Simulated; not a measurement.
**Band-structure calculation of Se**

- system: Se (R-3m, 1 atom in the cell)
- method: DFT PBEsol, scalar-relativistic, plane waves, PAW, no spin polarisation

The structure derives from an entry of the Crystallography Open Database. Figures and captions count atoms from 1; the log counts them from 0 in places.

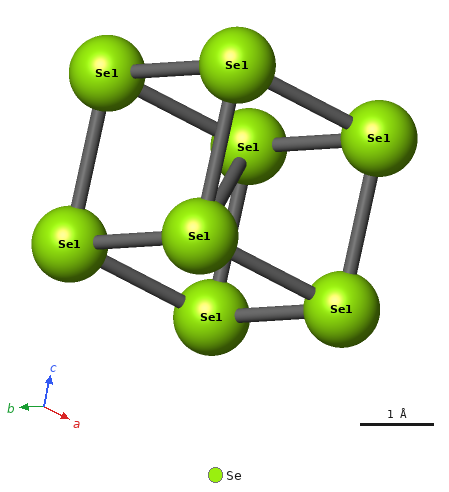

Fig. 1: The structure as given in the input (ball-and-stick view of the cell of the calculation, seen at an oblique angle; atoms are numbered from 1 in the order of the input).

### Results in brief

- outcome: converged
- space group (tolerance 0.01 Å): R-3m (166)
- electrons treated: 16
- free energy: −5422.1855 eV
- Fermi energy: 22.662 eV
- gap on the k-point mesh: none (metallic)
- pressure: 110.01 GPa
- largest force (length of the vector): under 0.001 eV/Å
- hardware: 1 thread of Intel Xeon @ 2.70GHz, 189 GiB of memory available, shared host
- wall time: 13 s
- peak memory: 0.45 GiB

### Remarks

Results for this metal are sensitive to the k-point mesh. The cell is under a pressure of 110 GPa at this level, so it is not at its equilibrium volume.

### Input
```yaml
crystal:
  lattice:
    - [1.9576229681, 1.1302341476, 0.9194933107]
    - [-1.9576229681, 1.1302341476, 0.9194933107]
    - [0.0, -2.2604682952, 0.9194933106]
  atoms:
    - { symbol: Se, position: [0.0, 0.0, 0.0] }
basis:
  ecutwfc: 420
kpoints:
  mp_grid: { grid: [21, 21, 21] }
  band_path:
    path:
      - [[0.0, 0.0, 0.0], [0.5, 0.0, 0.0], [0.5, -0.5, 0.5], [0.27697518, -0.72302482, 0.27697518]]
      - [[0.27697518, 0.27697518, 0.27697518], [0.0, 0.0, 0.0], [0.5, -0.5, 0.0]]
    npoints: 12
hamiltonian:
  xc: pbesol
scf:
  occupations: { method: fermi_dirac, width: 0.1 }
  n_extra_bands: 6
output:
  forces: true
  stress: true
  eigenvalues: true
```

Launched with:
```bash
dft run input.yaml --threads 1 --pin off --max-ram 2560MiB --backend cpu --events-out ev --progress --plain --runs-dir out
```

### The program's output
```
scf.n_extra_bands = 6 over 8 filled bands (N_el = 16.0): the run solves 14 bands
Engine: dft, x86_64-unknown-linux-gnu
Pseudopotentials: kind: paw
Pseudopotential: Se, paw, valence charge 16, recommended cutoff 420 eV (normal), Se.paw
Functional definition: PBEsol
  exchange = pbesol_x
  correlation = pbesol_c
Crystal: 1 atoms, lattice volume = 12.207 Å³
Basis set: ecut = 420 eV, 231 PW (Γ), exchange–correlation on 36×36×36 points (8 copies of the dense FFT grid, shifted against one another)
Bands: 14, of which v1, the nominal top of the filled ones, is band 8 counted from 1 (7 counted from 0)
Symmetry: 12 space group operations
Space group: R-3m (ITA 166), of the structure as read, at distance tolerance 2.3e-5 Å
k-points: 891 of 9261
Non-local potential: Se, projectors of the file, l = 0: 2, l = 1: 2, l = 2: 3, l = 3: 1
PAW form: soft (Blöchl's): semilocal exchange-correlation on the pseudo side does not see the compensation charge
PAW frozen core: Se, regenerated for the run's functional, and the local potential with it (the file was generated under x = pbe(κ = 0.804, μ = 0.2195149727645171), c = pbe(β = 0.06672455060314922))
PAW one-centre angular grid: Se, 590 points (default); XC on 64 Gauss nodes
Initial density: superposition of atomic densities (neutral atoms: chi_scale 0, normalization atom), corrected by the library's trained network
Initial wavefunctions: pseudopotential atomic-orbital guess
Functional: x = pbesol(κ = 0.804, μ = 0.12345679012345678), c = pbesol(β = 0.046)
SCF iter   1: F=—  HF=-5422.187135 eV  |F-HF|=—  |Δ(HF+E_count)|=         —  Δρ=8.39e-3  dr2=4.07e-3  ethr=1.77e-3  ⟨swp⟩=6.2  Hψ=71543  notcnv=0  defer=98
preconditioner: auto → none  [metal: Δε(μ)=0.009 eV  Ē_g=23.295 eV  σ=0.100 eV  W_gap=0.02  n_scr=0 (ndim 8)  ℏωp=26.0 eV  f_vac=0.000  D(μ)=0.32/eV (n_scr^D=0)]
SCF iter   2: F=—  HF=-5422.185691 eV  |F-HF|=—  |Δ(HF+E_count)|=   1.44e-3  Δρ=3.60e-3  dr2=6.14e-4  ethr=2.54e-5  ⟨swp⟩=1.2  Hψ=20084  notcnv=0  defer=172
SCF iter   3: F=—  HF=-5422.185487 eV  |F-HF|=—  |Δ(HF+E_count)|=   2.05e-4  Δρ=3.88e-4  dr2=6.03e-6  ethr=3.84e-6  ⟨swp⟩=2.4  Hψ=16670  notcnv=0  defer=172
SCF iter   4: F=—  HF=-5422.185482 eV  |F-HF|=—  |Δ(HF+E_count)|=   4.92e-6  Δρ=1.02e-4  dr2=4.74e-7  ethr=3.77e-8  ⟨swp⟩=2.0  Hψ=18689  notcnv=0  defer=172
SCF iter   5: F=—  HF=-5422.185481 eV  |F-HF|=—  |Δ(HF+E_count)|=   5.59e-7  Δρ=1.90e-5  dr2=2.02e-8  ethr=2.96e-9  ⟨swp⟩=2.0  Hψ=18593  notcnv=0  defer=172
SCF iter   6: F=-5422.185481 eV  HF=-5422.185481 eV  |F-HF|=3.52e-9  |Δ(HF+E_count)|=   2.60e-8  Δρ=3.11e-6  dr2=8.98e-10  ethr=1.26e-10  ⟨swp⟩=7.8  Hψ=57838  notcnv=0
SCF 1 converged in 6 iterations: F = -5422.185481 eV  dr2 = 8.98e-10
  greatest PAW one-centre occupation: 1.000 electrons in one spin orbital (limit 2), on the Se atom at site 0 (counted from 0), in its partial waves of l = 2
NSCF: frozen V_eff on 62 k-points
SCF converged after 6 iterations
Free energy (F): -5422.185481 eV
Harris-Foulkes:  -5422.185481 eV  (|F-HF|=3.52e-9)
Internal energy: -5422.174553 eV  (E = F + TS)
E sigma→0 (E₀):  -5422.180017 eV
Entropy (-TS):   -0.010928 eV (-10.928 meV/atom)
Fermi energy:    22.662188 eV
--- Per-component energies (eV) ---
  E_band       = -186.759553
  E_kinetic    = 130.050207
  E_local      = -1518.980458  (includes V_loc(G=0)·N_el)
  E_nonlocal   = -590.514472
  E_hartree    = 840.450928
  E_xc         = -108.771035
  E_vxc        = -105.178414  (∫ρ·V_xc dr)
  E_paw        = -1868.348795  (= ΣΔE_a)
  E_vpaw       = 216.963911  (= ΣTr[D̂ρ^β])
  E_aug_tail   = -0.000578  (compensation charges beyond the density's cutoff)
  E_ewald      = -2307.068801
  E_core_change = 1.008450  (= ΣΔE_core)
  E_smearing   = -0.010928  (= −TS)
  E_closure    = -0.000000  (closes the sum)
  Σ components = -5422.185481   (vs F -5422.185481, Δ=0.00e0)
--- Forces (eV/Å), atoms counted from 1 ---
  atom   1  Se    -0.00000000     0.00000000     0.00000000
  max |Σ_I F_I| component: 8.22e-33 eV/Å
--- Stress (GPa, compression-positive) ---
      109.993283       0.000000      -0.000000
        0.000000     109.993283      -0.000000
       -0.000000      -0.000000     110.043514
  P = ⅓ Tr σ = 110.0100 GPa (1100.100 kbar)
--- Band table (eV; the first three rows and the last of 891) ---
  k-point 0: bands = ["-26.9698", "-26.9698", "-26.8467", "-26.8467", "-26.8372", "0.1719", "27.2317", "29.5456", "29.5456", "34.6447", "34.6447", "37.2364", "41.1695", "41.1695"]
  k-point 1: bands = ["-26.9702", "-26.9676", "-26.8471", "-26.8467", "-26.8366", "0.2441", "26.8404", "28.8837", "29.4431", "34.6294", "35.2421", "37.3734", "40.6237", "40.9441"]
  k-point 2: bands = ["-26.9714", "-26.9615", "-26.8485", "-26.8466", "-26.8346", "0.4604", "25.5023", "27.9076", "29.1699", "34.5094", "35.9576", "37.7176", "40.3340", "40.6946"]
  k-point 890: bands = ["-26.9411", "-26.9407", "-26.8078", "-26.8035", "-26.8033", "14.0270", "16.2340", "16.4344", "18.3206", "23.7993", "24.0869", "44.3496", "47.0036", "54.0822"]
```

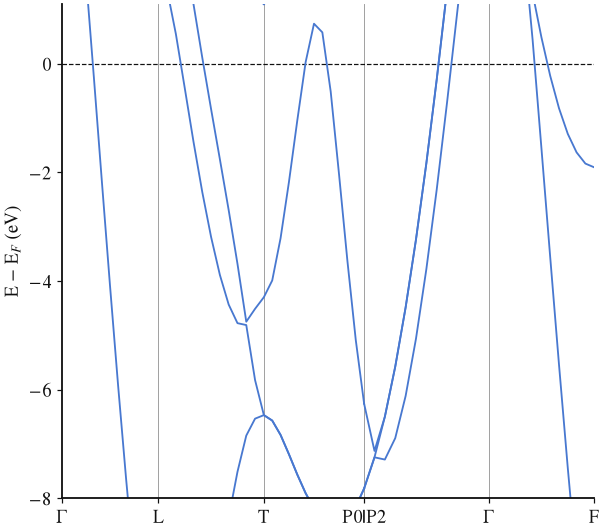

Fig. 2: Band structure along Γ–L–T–P0|P2–Γ–F, with energies from the Fermi level. Bands cross the Fermi level: a metal at this level of theory.
